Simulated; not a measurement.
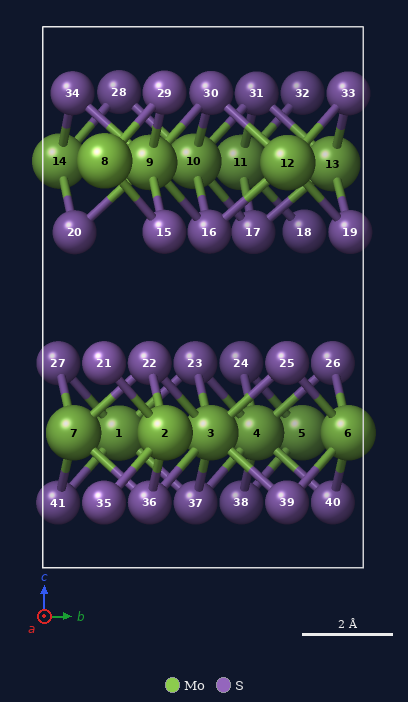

The input geometry (ball-and-stick view of the cell of the calculation, along the a axis; atoms are numbered from 1 in the order of the input). Near neighbours in the crystal (not all of them lie inside the picture): Mo has 6 S at 2.37 to 2.41 Å; Mo has 5 S at 2.35 to 2.38 Å; S has 3 Mo at 2.35 to 2.41 Å.

# Single-point calculation, with input and output: Mo14S27 (charge −1) (part 1 of 2)

The run: single-point calculation of Mo14S27 (defect cell, 41 atoms in the cell, total charge −1). Method and program: DFT, LDA, plane waves, PAW, Ueff = 1 eV on Mo d, spin-polarised.

The structure derives from a Materials Project entry. Figures and captions count atoms from 1; the log counts them from 0 in places.

**Input file**
```yaml
crystal:
  lattice:
    - [6.2443904615, -5.407800761, 0.0]
    - [1.5610976068, 8.1117011513, 0.0]
    - [0.0, 0.0, 12.0794414733]
  atoms:
    - { symbol: Mo, position: [0.1907529784, 0.2386640447, 0.2490843729] }
    - { symbol: Mo, position: [0.9051439557, 0.3816434498, 0.2497533411] }
    - { symbol: Mo, position: [0.6194298966, 0.5243297533, 0.2497579086] }
    - { symbol: Mo, position: [0.3335756568, 0.6669352056, 0.2496623881] }
    - { symbol: Mo, position: [0.0479031981, 0.8100673509, 0.249777437] }
    - { symbol: Mo, position: [0.7625510573, 0.9532819967, 0.2496672058] }
    - { symbol: Mo, position: [0.4763351636, 0.0959520507, 0.2496673168] }
    - { symbol: Mo, position: [0.9563559027, 0.1929441244, 0.7523453091], spin: 0.333 }
    - { symbol: Mo, position: [0.6650744271, 0.3332742482, 0.7493470177] }
    - { symbol: Mo, position: [0.3774232182, 0.4711346435, 0.7514666203], spin: 0.333 }
    - { symbol: Mo, position: [0.0958380116, 0.617767249, 0.7493346227] }
    - { symbol: Mo, position: [0.811278355, 0.7643898948, 0.7490145479] }
    - { symbol: Mo, position: [0.524039828, 0.9050477552, 0.7473220057] }
    - { symbol: Mo, position: [0.2394749643, 0.0528292953, 0.7518601804], spin: 0.333 }
    - { symbol: S, position: [0.9087422689, 0.3794763632, 0.6211954746] }
    - { symbol: S, position: [0.6134277066, 0.5201651988, 0.6213371082] }
    - { symbol: S, position: [0.3302391847, 0.6574137888, 0.6205275395] }
    - { symbol: S, position: [0.0509468415, 0.8165835493, 0.6217160294] }
    - { symbol: S, position: [0.7717111362, 0.9597851689, 0.6206760536] }
    - { symbol: S, position: [0.4708417084, 0.0992206159, 0.6203105863] }
    - { symbol: S, position: [0.9531664285, 0.1913248858, 0.3783567013] }
    - { symbol: S, position: [0.6667857538, 0.333786051, 0.3786826099] }
    - { symbol: S, position: [0.3809994456, 0.4762467983, 0.3783239954] }
    - { symbol: S, position: [0.0957428838, 0.6195564201, 0.3786642485] }
    - { symbol: S, position: [0.8099267774, 0.7627599101, 0.3786717958] }
    - { symbol: S, position: [0.5241184584, 0.9053607079, 0.3785397563] }
    - { symbol: S, position: [0.2381908896, 0.0484693359, 0.3783358883] }
    - { symbol: S, position: [0.1903108253, 0.2382778782, 0.8795069176] }
    - { symbol: S, position: [0.9035183839, 0.3799398725, 0.8785687152] }
    - { symbol: S, position: [0.6184588367, 0.5257491788, 0.8779836551] }
    - { symbol: S, position: [0.3360923461, 0.6676173532, 0.8769892552] }
    - { symbol: S, position: [0.049966431, 0.8108398803, 0.8779602644] }
    - { symbol: S, position: [0.7612064145, 0.954071158, 0.8770580144] }
    - { symbol: S, position: [0.4750231725, 0.0927446301, 0.8773729903] }
    - { symbol: S, position: [0.9524394017, 0.1911430292, 0.1205711009] }
    - { symbol: S, position: [0.6671175542, 0.3339342227, 0.1208234595] }
    - { symbol: S, position: [0.3815855994, 0.477001856, 0.1205880325] }
    - { symbol: S, position: [0.0956160553, 0.6198044288, 0.1208355853] }
    - { symbol: S, position: [0.809770608, 0.7624078463, 0.1208818467] }
    - { symbol: S, position: [0.5240913224, 0.9053172448, 0.1209253437] }
    - { symbol: S, position: [0.2383429501, 0.0478974334, 0.1205985823] }
  host:
    lattice:
      - [3.1221952283, 2.8e-09, 0.0]
      - [-1.5610976166, 2.7039003819, 0.0]
      - [0.0, 0.0, 12.0794414733]
    atoms:
      - { symbol: Mo, position: [0.6666666667, 0.3333333333, 0.25] }
      - { symbol: Mo, position: [0.3333333333, 0.6666666667, 0.75] }
      - { symbol: S, position: [0.6666666667, 0.3333333333, 0.6213370735] }
      - { symbol: S, position: [0.3333333333, 0.6666666667, 0.3786629265] }
      - { symbol: S, position: [0.6666666667, 0.3333333333, 0.8786629265] }
      - { symbol: S, position: [0.3333333333, 0.6666666667, 0.1213370735] }
total_charge: -1
basis:
  ecutwfc: "600 eV"
  xc_grid: 2
kpoints:
  mp_grid: { grid: [2, 2, 2], shift: [0.0, 0.0, 0.0] }
hamiltonian:
  xc: lda
  hubbard: { sites: [{ species: Mo, l: d, u_eff: 1.0 }], double_counting: fll }
scf:
  occupations: { method: gaussian, width: 0.01 }
output:
  forces: true
  eigenvalues: true
magnetization:
  spin_polarized: true
```

Run on 4 threads of Intel Xeon @ 2.70GHz, 189 GiB of memory available, shared host.

Run as:
```bash
dft run input.yaml --threads 4 --pin off --max-ram 8192MiB --backend cpu --events-out ev --progress --plain --runs-dir out
```

**Log**
```
Mo: projections on atomic orbitals take those of the free atom [Ar 3d10] 4s2 4p6 4d5 5s1, of charge +0.00 (hamiltonian.pseudopotentials.projection_atoms); the dataset's partial waves leave at most 6.0e-6 of an orbital's norm unspanned inside its sphere
S: projections on atomic orbitals take those of the free atom [Ne] 3s2 3p4, of charge +0.00 (hamiltonian.pseudopotentials.projection_atoms); the dataset's partial waves leave at most 1.6e-7 of an orbital's norm unspanned inside its sphere
Engine: dft, x86_64-unknown-linux-gnu
Pseudopotentials: kind: paw
Pseudopotential: Mo, paw, valence charge 14, recommended cutoff 420 eV (normal), Mo.paw
Pseudopotential: S, paw, valence charge 6, recommended cutoff 420 eV (normal), S.paw
Functional definition: SPW92
  exchange = slater_x
  correlation = pw_c
Crystal: 41 atoms, lattice volume = 713.831 Å³
Basis set: ecut = 600 eV, 23809 PW (Γ), exchange–correlation on 144×144×200 points (8 copies of the dense FFT grid, shifted against one another)
Bands: 221, of which v1, the nominal top of the filled ones, is band 180 counted from 1 (179 counted from 0)
Symmetry: 1 space group operations
Space group: P1 (ITA 1), of the structure as read, at distance tolerance 8.9e-5 Å
Magnetic group: BNS 1.1 (UNI 1), of the structure as read, at distance tolerance 8.9e-5 Å
k-points: 8
Non-local potential: Mo, projectors of the file, l = 0: 3, l = 1: 2, l = 2: 2, l = 3: 1
Non-local potential: S, projectors of the file, l = 0: 2, l = 1: 2, l = 2: 2
PAW form: soft (Blöchl's): semilocal exchange-correlation on the pseudo side does not see the compensation charge
PAW frozen core: Mo, regenerated for the run's functional, and the local potential with it (the file was generated under x = pbe(κ = 0.804, μ = 0.2195149727645171), c = pbe(β = 0.06672455060314922))
PAW frozen core: S, regenerated for the run's functional, and the local potential with it (the file was generated under x = pbe(κ = 0.804, μ = 0.2195149727645171), c = pbe(β = 0.06672455060314922))
PAW one-centre angular grid: Mo, 590 points (default); XC on 64 Gauss nodes
PAW one-centre angular grid: S, 110 points (default); XC on 64 Gauss nodes
Starting moments: Σ|m| = 0.999 μB on 3 of 41 sites
Initial wavefunctions: pseudopotential atomic-orbital guess
Functional: x = slater, c = lda
SCF iter   1: F=—  HF=-91308.805834 eV  |F-HF|=—  |Δ(HF+E_count)|=         —  Δρ=4.67e-2 (↑4.67e-2 ↓4.56e-2)  dr2=9.27e1  dr2_m=5.28e-2  M=0.993 μB ∫|m|=1.064 μB  β_m=0.30  ethr=3.10e-3  ⟨swp⟩=6.0  Hψ=13863  notcnv=0
preconditioner: auto → Resta (q_TF=auto, 2.433 Å⁻¹)  ε∞=7.3  [insulator: Δε(μ)=0.013 eV  Ē_g=8.726 eV  σ=0.010 eV  W_gap=0.62  n_scr=182 (ndim 8)  ℏωp=21.8 eV  f_vac=0.008  D(μ)=10.68/eV (n_scr^D=54)  ε∞_Penn≈7.3]
spin=Collinear: Resta preconditioning applied to the charge; magnetization (m = ρ↑ − ρ↓) channel mixes plain (no charge-response kernel on spin).
SCF iter   2: F=—  HF=-91291.218988 eV  |F-HF|=—  |Δ(HF+E_count)|=    1.76e1  Δρ=2.23e-2 (↑2.23e-2 ↓2.19e-2)  dr2=1.52e1  dr2_m=2.80e-2  M=0.988 μB ∫|m|=1.079 μB  β_m=0.30  ethr=3.10e-3  ⟨swp⟩=3.0  Hψ=6877  notcnv=0  defer=538
preconditioner: auto → Kerker (q_TF=auto, 2.433 Å⁻¹)  [metal: Δε(μ)=0.009 eV  Ē_g=8.163 eV  σ=0.010 eV  W_gap=0.49  n_scr=182 (ndim 8)  ℏωp=21.8 eV  f_vac=0.008  D(μ)=14.67/eV (n_scr^D=96)]
spin=Collinear: Kerker preconditioning applied to the charge; magnetization (m = ρ↑ − ρ↓) channel mixes plain (no charge-response kernel on spin).
SCF iter   3: F=—  HF=-91287.998649 eV  |F-HF|=—  |Δ(HF+E_count)|=    3.22e0  Δρ=1.06e-2 (↑1.04e-2 ↓1.06e-2)  dr2=5.63e0  dr2_m=1.62e-2  M=1.000 μB ∫|m|=1.105 μB  β_m=0.30  ethr=3.10e-3  ⟨swp⟩=4.1  Hψ=6966  notcnv=0  defer=542
SCF iter   4: F=—  HF=-91287.293749 eV  |F-HF|=—  |Δ(HF+E_count)|=   7.05e-1  Δρ=7.52e-3 (↑7.52e-3 ↓7.28e-3)  dr2=2.62e0  dr2_m=9.22e-3  M=1.000 μB ∫|m|=1.113 μB  β_m=0.30  ethr=1.57e-3  ⟨swp⟩=3.9  Hψ=5928  notcnv=0  defer=543
SCF iter   5: F=—  HF=-91286.912491 eV  |F-HF|=—  |Δ(HF+E_count)|=   3.81e-1  Δρ=3.54e-3 (↑3.40e-3 ↓3.54e-3)  dr2=8.88e-1  dr2_m=5.44e-3  M=1.000 μB ∫|m|=1.121 μB  β_m=0.30  ethr=7.30e-4  ⟨swp⟩=3.3  Hψ=5286  notcnv=0  defer=546
SCF iter   6: F=—  HF=-91286.816876 eV  |F-HF|=—  |Δ(HF+E_count)|=   9.56e-2  Δρ=1.81e-3 (↑1.81e-3 ↓1.53e-3)  dr2=1.44e-1  dr2_m=3.15e-3  M=1.000 μB ∫|m|=1.124 μB  β_m=0.30  ethr=2.47e-4  ⟨swp⟩=2.8  Hψ=4804  notcnv=0  defer=547
SCF iter   7: F=—  HF=-91286.809635 eV  |F-HF|=—  |Δ(HF+E_count)|=   7.24e-3  Δρ=1.38e-3 (↑1.28e-3 ↓1.38e-3)  dr2=1.03e-1  dr2_m=1.87e-3  M=1.000 μB ∫|m|=1.129 μB  β_m=0.30  ethr=4.02e-5  ⟨swp⟩=3.4  Hψ=5308  notcnv=0  defer=549
SCF iter   8: F=—  HF=-91286.802273 eV  |F-HF|=—  |Δ(HF+E_count)|=   7.36e-3  Δρ=6.71e-4 (↑6.71e-4 ↓6.18e-4)  dr2=3.01e-2  dr2_m=1.15e-3  M=1.000 μB ∫|m|=1.132 μB  β_m=0.30  ethr=2.86e-5  ⟨swp⟩=2.9  Hψ=4652  notcnv=0  defer=549
SCF iter   9: F=—  HF=-91286.801113 eV  |F-HF|=—  |Δ(HF+E_count)|=   1.16e-3  Δρ=4.01e-4 (↑3.87e-4 ↓4.01e-4)  dr2=1.59e-2  dr2_m=6.95e-4  M=1.000 μB ∫|m|=1.135 μB  β_m=0.30  ethr=8.39e-6  ⟨swp⟩=3.1  Hψ=3153  notcnv=0  defer=550
Mixer restart at iter 9: flushing history
spin-set hold released at iteration 9 (site moments contracting): the magnetisation degrees of freedom join the quasi-Newton model from the next iteration; the mixer history was flushed
SCF iter  10: F=—  HF=-91286.801692 eV  |F-HF|=—  |Δ(HF+E_count)|=   5.78e-4  Δρ=3.15e-4 (↑3.15e-4 ↓3.12e-4)  dr2=1.28e-2  dr2_m=4.56e-4  M=1.000 μB ∫|m|=1.137 μB  β_m=0.65  ethr=4.43e-6  ⟨swp⟩=1.1  Hψ=3129  notcnv=0  defer=549
SCF iter  11: F=—  HF=-91286.801955 eV  |F-HF|=—  |Δ(HF+E_count)|=   2.63e-4  Δρ=1.62e-4 (↑1.49e-4 ↓1.62e-4)  dr2=7.54e-3  dr2_m=5.40e-5  M=1.000 μB ∫|m|=1.144 μB  β_m=0.67  ethr=3.57e-6  ⟨swp⟩=3.1  Hψ=3339  notcnv=0  defer=550
SCF iter  12: F=—  HF=-91286.801144 eV  |F-HF|=—  |Δ(HF+E_count)|=   8.11e-4  Δρ=1.42e-4 (↑1.42e-4 ↓9.43e-5)  dr2=3.43e-3  dr2_m=3.71e-5  M=1.000 μB ∫|m|=1.148 μB  β_m=0.83  ethr=2.10e-6  ⟨swp⟩=2.0  Hψ=3335  notcnv=0  defer=553
SCF iter  13: F=—  HF=-91286.800910 eV  |F-HF|=—  |Δ(HF+E_count)|=   2.34e-4  Δρ=2.56e-4 (↑2.56e-4 ↓1.84e-4)  dr2=3.89e-3  dr2_m=2.77e-5  M=1.000 μB ∫|m|=1.151 μB  β_m=0.64  ethr=9.56e-7  ⟨swp⟩=3.1  Hψ=5135  notcnv=0  defer=553
SCF iter  14: F=—  HF=-91286.800510 eV  |F-HF|=—  |Δ(HF+E_count)|=   4.00e-4  Δρ=6.19e-5 (↑6.19e-5 ↓4.78e-5)  dr2=1.58e-4  dr2_m=1.40e-5  M=1.000 μB ∫|m|=1.152 μB  β_m=0.82  ethr=9.56e-7  ⟨swp⟩=2.0  Hψ=3951  notcnv=0  defer=553
SCF iter  15: F=—  HF=-91286.800510 eV  |F-HF|=—  |Δ(HF+E_count)|=   4.47e-7  Δρ=5.22e-5 (↑5.22e-5 ↓2.59e-5)  dr2=4.13e-5  dr2_m=6.75e-6  M=1.000 μB ∫|m|=1.150 μB  β_m=0.89  ethr=4.40e-8  ⟨swp⟩=2.3  Hψ=4549  notcnv=0  defer=553
SCF iter  16: F=—  HF=-91286.800518 eV  |F-HF|=—  |Δ(HF+E_count)|=   8.03e-6  Δρ=2.22e-5 (↑2.15e-5 ↓2.22e-5)  dr2=2.48e-5  dr2_m=1.43e-6  M=1.000 μB ∫|m|=1.149 μB  β_m=0.89  ethr=1.15e-8  ⟨swp⟩=2.3  Hψ=6132  notcnv=0  defer=553
SCF iter  17: F=—  HF=-91286.800519 eV  |F-HF|=—  |Δ(HF+E_count)|=   1.17e-6  Δρ=2.19e-5 (↑2.19e-5 ↓1.08e-5)  dr2=1.53e-5  dr2_m=7.03e-7  M=1.000 μB ∫|m|=1.148 μB  β_m=0.81  ethr=6.90e-9  ⟨swp⟩=2.4  Hψ=5083  notcnv=0  defer=553
SCF iter  18: F=—  HF=-91286.800519 eV  |F-HF|=—  |Δ(HF+E_count)|=   6.60e-8  Δρ=1.25e-5 (↑1.25e-5 ↓7.22e-6)  dr2=3.88e-6  dr2_m=3.31e-7  M=1.000 μB ∫|m|=1.148 μB  β_m=0.81  ethr=4.27e-9  ⟨swp⟩=2.0  Hψ=4823  notcnv=0  defer=553
SCF iter  19: F=—  HF=-91286.800519 eV  |F-HF|=—  |Δ(HF+E_count)|=   2.47e-7  Δρ=4.89e-6 (↑4.89e-6 ↓3.89e-6)  dr2=4.39e-7  dr2_m=7.41e-8  M=1.000 μB ∫|m|=1.148 μB  β_m=0.85  ethr=1.08e-9  ⟨swp⟩=2.1  Hψ=5349  notcnv=0  defer=553
SCF iter  20: F=—  HF=-91286.800519 eV  |F-HF|=—  |Δ(HF+E_count)|=   1.04e-7  Δρ=3.76e-6 (↑3.76e-6 ↓1.92e-6)  dr2=3.03e-7  dr2_m=3.21e-8  M=1.000 μB ∫|m|=1.148 μB  β_m=0.91  ethr=1.22e-10  ⟨swp⟩=2.9  Hψ=5467  notcnv=0  defer=553
SCF iter  21: F=—  HF=-91286.800519 eV  |F-HF|=—  |Δ(HF+E_count)|=   3.54e-8  Δρ=1.91e-6 (↑1.91e-6 ↓1.73e-6)  dr2=1.67e-7  dr2_m=6.52e-9  M=1.000 μB ∫|m|=1.148 μB  β_m=0.80  ethr=8.45e-11  ⟨swp⟩=2.0  Hψ=5696  notcnv=0  defer=553
iter 22 did not close the SCF: its close was put off for a magnetic moment that had not settled (scf_convergence_deferred on its scf_iter line)
SCF iter  22: F=-91286.800519 eV  HF=-91286.800519 eV  |F-HF|=2.79e-8  |Δ(HF+E_count)|=   4.00e-9  Δρ=8.72e-7 (↑8.72e-7 ↓7.74e-7)  dr2=3.40e-8  dr2_m=1.48e-9  M=1.000 μB ∫|m|=1.148 μB  β_m=0.77  ethr=2.79e-11  ⟨swp⟩=11.9  Hψ=15675  notcnv=0
iter 23 did not close the SCF: its close was put off for a magnetic moment that had not settled (scf_convergence_deferred on its scf_iter line)
SCF iter  23: F=-91286.800519 eV  HF=-91286.800519 eV  |F-HF|=1.17e-8  |Δ(HF+E_count)|=  1.75e-10  Δρ=7.13e-7 (↑7.13e-7 ↓3.21e-7)  dr2=1.43e-8  dr2_m=6.99e-10  M=1.000 μB ∫|m|=1.148 μB  β_m=0.70  ethr=9.47e-12  ⟨swp⟩=1.5  Hψ=8708  notcnv=0
SCF iter  24: F=-91286.800519 eV  HF=-91286.800519 eV  |F-HF|=7.57e-10  |Δ(HF+E_count)|=  2.47e-10  Δρ=2.26e-7 (↑2.26e-7 ↓1.44e-7)  dr2=1.31e-9  dr2_m=1.21e-10  M=1.000 μB ∫|m|=1.148 μB  ethr=3.98e-12  ⟨swp⟩=1.0  Hψ=7480  notcnv=0
SCF 1 converged in 24 iterations: F = -91286.800519 eV  dr2 = 1.31e-9
  greatest PAW one-centre occupation: 0.999 electrons in one spin orbital (limit 2), on the Mo atom at site 7 (counted from 0), in its partial waves of l = 0
```

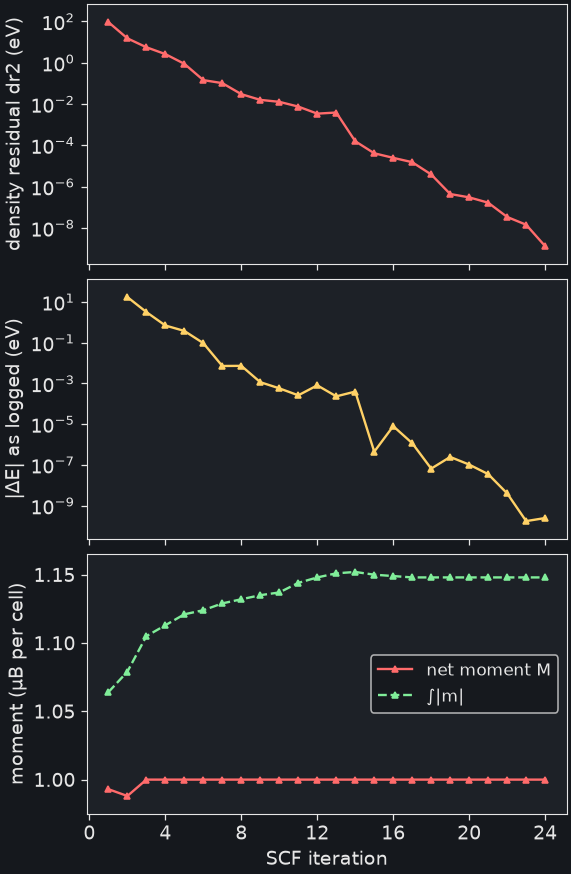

Convergence of the self-consistent field: density residual dr2, size of the energy change and magnetic moment against the SCF iteration. The residual falls almost steadily, with no more than small rises. The net moment stays at 1.0 μB per cell.

```
SCF converged after 24 iterations
Magnetization: 1.0000 μB (180.0000 up, 179.0000 down)
Absolute magnetization: 1.1521 μB (∫|ρ↑−ρ↓|, with the PAW one-centre terms)
Spin contamination: 0.0108 ħ² per cell (⟨S²⟩ above its minimum at these occupations)
Per-site moments (μB) at R_I (Å): [(0.007314403948790786, 0.9818987637792694), (0.004882260919715599, 0.981876483771962), (0.0027852692032183254, 0.981931061246401), (0.00532546532948686, 0.9819912539507235), (0.003486716159537639, 0.9818077268486688), (0.0037487013497268834, 0.9819031558700649), (0.006105567470146397, 0.9820453330898915), (0.24595401423188518, 0.9683535102865375), (0.0016279374323291806, 0.9774639980484597), (0.11027357046559497, 0.9681043219040253), (-0.006989590245647274, 0.977624495887684), (-0.010905033097326896, 0.9775809829591664), (-2.968316304980745e-5, 0.9816802031701738), (0.21778117170379405, 0.9683897145964381), (0.006334328626528975, 0.977624495887684), (0.005998160335863836, 0.9774639980484597), (0.005499142198515641, 0.977996475805393), (0.007205854496568141, 0.9775809829591664), (0.0039092652643194494, 0.9785874018146686), (0.0034850518232993665, 0.9754783347619355), (0.0012975444054068074, 0.981876483771962), (0.0008794125862876396, 0.9823666039414694), (0.0014284563403212365, 0.981931061246401), (0.0010644399972510445, 0.982391013750219), (0.0007041553440944911, 0.9825033874177246), (0.0004401339452910693, 0.983038514179435), (0.0015326671414122336, 0.9818077268486688), (-0.005964048924368259, 0.9681043219040253), (0.0026508960228559812, 0.974015982586428), (0.00531245817994589, 0.9766109519201757), (0.007730086454686853, 0.9765021767061377), (0.008826059541334232, 0.9794080196146323), (0.005705688720914196, 0.9744775325017796), (0.0024509231336808973, 0.9719401196590379), (0.0004325798948063798, 0.9819373357414026), (0.0005916526784278774, 0.982406190609816), (0.0007270241310008388, 0.981957216029698), (0.0008749320826470725, 0.9823140104660215), (0.0003319342356952286, 0.9823379888339361), (0.0009602362657349005, 0.9825466535517599), (0.0006913437615931663, 0.9818987637792694)]
Free energy (F): -91286.800519 eV
Harris-Foulkes:  -91286.800519 eV  (|F-HF|=7.57e-10)
Internal energy: -91286.800308 eV  (E = F + TS)
E sigma→0 (E₀):  -91286.800413 eV
Entropy (-TS):   -0.000211 eV (-0.005 meV/atom)
Fermi energy:    11.935611 eV
--- Per-component energies (eV) ---
  E_band       = -2095.968912
  E_kinetic    = 9142.376462
  E_local      = -26992.215854  (includes V_loc(G=0)·N_el)
  E_nonlocal   = 2865.597694
  E_hartree    = 10358.933149
  E_xc         = -5187.741480
  E_vxc        = -5615.370292  (∫ρ·V_xc dr)
  E_hubbard    = 17.279952  (on-site DFT+U / exact-exchange correction)
  E_vhub       = -2.215413  (the Hubbard potential's part of the band-sum identity)
  E_paw        = -58609.992907  (= ΣΔE_a)
  E_vpaw       = -2212.005352  (= ΣTr[D̂ρ^β])
  E_aug_tail   = -0.000019  (compensation charges beyond the density's cutoff)
  E_ewald      = -22891.793066
  E_core_change = 10.755760  (= ΣΔE_core)
  E_smearing   = -0.000211  (= −TS)
  E_closure    = 0.000000  (closes the sum)
  E_deformation_potential = -17.583988  (in the stress; not in F)
  Σ components = -91286.800519   (vs F -91286.800519, Δ=0.00e0)
```

Cost: the run behind this (41 atoms in its input) took 3.7 min on 4 threads of Intel Xeon at 2.7 GHz. The machine was shared, and the program was a development build.
